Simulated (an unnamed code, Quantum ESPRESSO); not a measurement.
# KF (Pm-3m): from Born charge to LO-TO splitting

Wanted: the LO mode of KF (Pm-3m) from the TO mode and the field response.

Calculated with Quantum ESPRESSO 8.0 development, patched; DFT LDA, scalar-relativistic, plane waves, PseudoDojo norm-conserving pseudopotentials.

## 1. Set-up

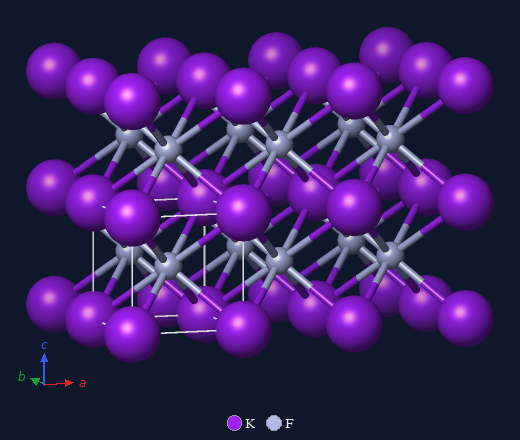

The cell as given, slightly off an axis (potassium purple, fluorine light blue). 3×2×2 cells are drawn. Some periodic images of atoms are drawn too.

This is the cell after its relaxation at this level of theory, not the database cell from which that began.

## 2. What the response run gave

A linear-response run on the relaxed cell, with the response to an electric field; only its zone-centre results are used. Cutoff 84 Ry, k mesh 8×8×8.

Output:

```text
[banners, grids, parts of the stress and lines that vanish by symmetry left out]
Program PHONON v.8.0dev
     Dynamical matrices for q-points given in input
     (   1q-points):
[...]
Exchange-correlation= PW
                           (   1   4   0   0   0   0   0)
[...]
kinetic-energy cut-off    =      84.0000  Ry
     charge density cut-off    =     336.0000  Ry
     convergence threshold     =      1.0E-18
[...]
Exchange-correlation= PW
                           (   1   4   0   0   0   0   0)
[...]
q = (   0.0000000   0.0000000   0.0000000 )
     49 Sym.Ops. (with q -> -q+G )
     G cutoff =  288.5171  (  20377 G-vectors)     FFT grid: ( 36, 36, 36)
     number of k points=    35
[...]
Mode symmetry, O_h (m-3m)  point group:
[...]
Dielectric constant
[...]
End of electric fields calculation
          Dielectric constant in cartesian axis
          (       2.310236102       0.000000000       0.000000000 )
          (       0.000000000       2.310236102       0.000000000 )
          (       0.000000000       0.000000000       2.310236102 )
          Effective charges (d Force / dE) in cartesian axis without acoustic sum rule applied (asr)
           atom    1  K     Mean Z*:        1.19386
      Ex  (        1.19386        0.00000        0.00000 )
      Ey  (        0.00000        1.19386        0.00000 )
      Ez  (        0.00000        0.00000        1.19386 )
           atom    2  F     Mean Z*:       -1.19380
      Ex  (       -1.19380        0.00000        0.00000 )
      Ey  (        0.00000       -1.19380        0.00000 )
      Ez  (        0.00000        0.00000       -1.19380 )
          Effective charges Sum: Mean:        0.00005
[...]
Effective charges (d Force / dE) in cartesian axis with asr applied:
           atom    1  K     Mean Z*:        1.19383
[...]
atom    2  F     Mean Z*:       -1.19383
[...]
Dielectric constant from finite-differences
          (       2.310226644       0.000000000       0.000000000 )
          (       0.000000000       2.310226644       0.000000000 )
          (       0.000000000       0.000000000       2.310226644 )
[...]
(       0.000000000       0.000000000       0.000000000 )
          (       0.000000000       0.000000000      -0.000000000 )
          (       0.000000000      -0.000000000       0.000000000 )
          (       0.000000000       0.000000000       0.000000000 )
          (       0.000000000       0.000000000       0.000000000 )
          (       0.000000000       0.000000000       0.000000000 )
          (       0.000000000       0.000000000       0.000000000 )
          (      -0.000000000       0.000000000       0.000000000 )
[...]
(       0.000000000       0.000000000       0.000000000 )
          (       0.000000000       0.000000000       0.000000000 )
          (       0.000000000       0.000000000       0.000000000 )
          (       0.000000000       0.000000000       0.000000000 )
          (       0.000000000       0.000000000       0.000000000 )
[...]
Representation #   1 modes #   1   2   3
[...]
End of self-consistent calculation
     Convergence has been achieved
     Representation #   2 modes #   4   5   6
[...]
End of self-consistent calculation
     Convergence has been achieved
[...]
Dielectric constant in cartesian axis
          (       2.310236102       0.000000000       0.000000000 )
          (       0.000000000       2.310236102       0.000000000 )
          (       0.000000000       0.000000000       2.310236102 )
          Effective charges (d Force / dE) in cartesian axis without acoustic sum rule applied (asr)
           atom    1  K     Mean Z*:        1.19386
      Ex  (        1.19386        0.00000        0.00000 )
      Ey  (        0.00000        1.19386        0.00000 )
      Ez  (        0.00000        0.00000        1.19386 )
           atom    2  F     Mean Z*:       -1.19380
      Ex  (       -1.19380        0.00000        0.00000 )
      Ey  (        0.00000       -1.19380        0.00000 )
      Ez  (        0.00000        0.00000       -1.19380 )
          Effective charges Sum: Mean:        0.00005
[...]
Effective charges (d Force / dE) in cartesian axis with asr applied:
           atom    1  K     Mean Z*:        1.19383
[...]
atom    2  F     Mean Z*:       -1.19383
[...]
q = (    0.000000000   0.000000000   0.000000000 )
[...]
freq (    1) =       0.059791 [THz] =       1.994424 [cm-1]
     freq (    2) =       0.059791 [THz] =       1.994424 [cm-1]
     freq (    3) =       0.059791 [THz] =       1.994424 [cm-1]
     freq (    4) =       5.422258 [THz] =     180.867052 [cm-1]
     freq (    5) =       5.422258 [THz] =     180.867052 [cm-1]
     freq (    6) =       5.422258 [THz] =     180.867052 [cm-1]
[...]
Mode symmetry, O_h (m-3m)  point group:
     freq (   1-   3) =          2.0  [cm-1]   --> T_1u G_15  G_4- I
     freq (   4-   6) =        180.9  [cm-1]   --> T_1u G_15  G_4- I

   JOB DONE.
```

```
                       quantity   value
             cell volume Ω (Å³)  29.248
                  mass of K (u)  39.098
                  mass of F (u)  18.998
      Born charge of K, raw (e)   1.194
      Born charge of F, raw (e)  -1.194
                             ε∞   2.310
ω(TO) after the sum rule (cm⁻¹)   180.8
```

## 3. The calculation

The charges must sum to zero over the cell; taking off their mean, 0.000 e, leaves Z* = 1.194 e on K. In the polar mode K moves against F, so the reduced mass is μ = 39.10 × 19.00 / 58.10 = 12.786 u.

A longitudinal wave builds up a field that adds to the restoring force: ω(LO)² = ω(TO)² + 4π Z*² / (μ Ω ε∞), in Hartree atomic units. With μ = 23307 electron masses and Ω = 197.37 bohr³ the second term is 1.6853e-06 Ha², or 81181 cm⁻² (1 Ha = 219474.6 cm⁻¹).

So ω(LO) = √(32703 + 81181) = 337.5 cm⁻¹, and by the Lyddane-Sachs-Teller relation ε₀ = ε∞ (ω(LO)/ω(TO))² = 8.04.

## 4. Check against the program

The analysis program adds the same non-analytic term to the full matrix, here for q along (1 0 0).

Output:

```text
[banner, memory and clock lines left out]
Program DYNMAT v.8.0dev

     Reading Dynamical Matrix from file g.dyn
     ...Force constants read
     ...epsilon and Z* read
     ...Raman cross sections read

     Polarizability (A^3 units)
     multiply by 0.696018 for Clausius-Mossotti correction (not under assume_isolated = 'mt')
         3.049517    0.000000    0.000000
         0.000000    3.049517    0.000000
         0.000000    0.000000    3.049517

     IR activities are in (D/A)^2/amu units

# mode   [cm-1]    [THz]      IR
    1     -0.00   -0.0000    0.0000
    2     -0.00   -0.0000    0.0000
    3     -0.00   -0.0000    0.0000
    4    180.84    5.4214    2.5718
    5    180.84    5.4214    2.5718
    6    337.46   10.1168    2.5718
```

ε₀ comes from the program's run without a direction of q.

```
    quantity  by hand  program
ω(LO) (cm⁻¹)    337.5    337.5
          ε₀     8.04     8.04
```

## 5. Summary of results

```yaml
to_mode: 180.8 cm⁻¹
lo_mode: 337.5 cm⁻¹
static_dielectric_constant: 8.045
```

What this shows: The LO mode of KF (Pm-3m) lies at 337 cm⁻¹, 157 cm⁻¹ above the TO mode; the formula meets the program within 0.1 cm⁻¹, as it must for a cubic crystal with one polar mode. ω(LO)² − ω(TO)² goes with Z*²/ε∞: an error of 5 % in ε∞ would move the LO mode by 5.8 cm⁻¹, and semilocal functionals tend to overestimate ε∞. These are harmonic values at zero temperature, at the volume of this functional, for the structure held cubic; stability elsewhere in the zone is no part of this calculation.

Wall times in the study that this comes from, which may hold more runs than are used here (LDA, KF, 2 atoms, k-mesh 8×8×8, cutoff 84 Ry), on shared hosts:

| program | run | hardware | runs | wall time |
| --- | --- | --- | --- | --- |
| Quantum ESPRESSO's pw.x | SCF | 2 MPI ranks of Intel Xeon Platinum 8488C (Sapphire Rapids) | 1 | 7.3 s |
| Quantum ESPRESSO's ph.x | phonons by linear response | 2 MPI ranks of Intel Xeon Platinum 8488C (Sapphire Rapids) | 1 | 4.1 min |
| Quantum ESPRESSO's dynmat.x | zone-centre modes, IR and Raman | 1 thread of Intel Xeon Platinum 8488C (Sapphire Rapids) | 2 | 0.66 s each |

Each time is that of one step. Some steps read the files of earlier runs, which need not all be listed here.

[Host names and launcher messages were left out of these logs when they were recorded.]

[Logs are printed without paths, hosts, clocks, repeated set-up lines and the standing remarks that a program may print on its own settings, such as how far it seeks lower states.]

[Hosts, paths, dates, database ids (printed as entryN), source tags and the programs' standing remarks are cut or masked in the printed files.]
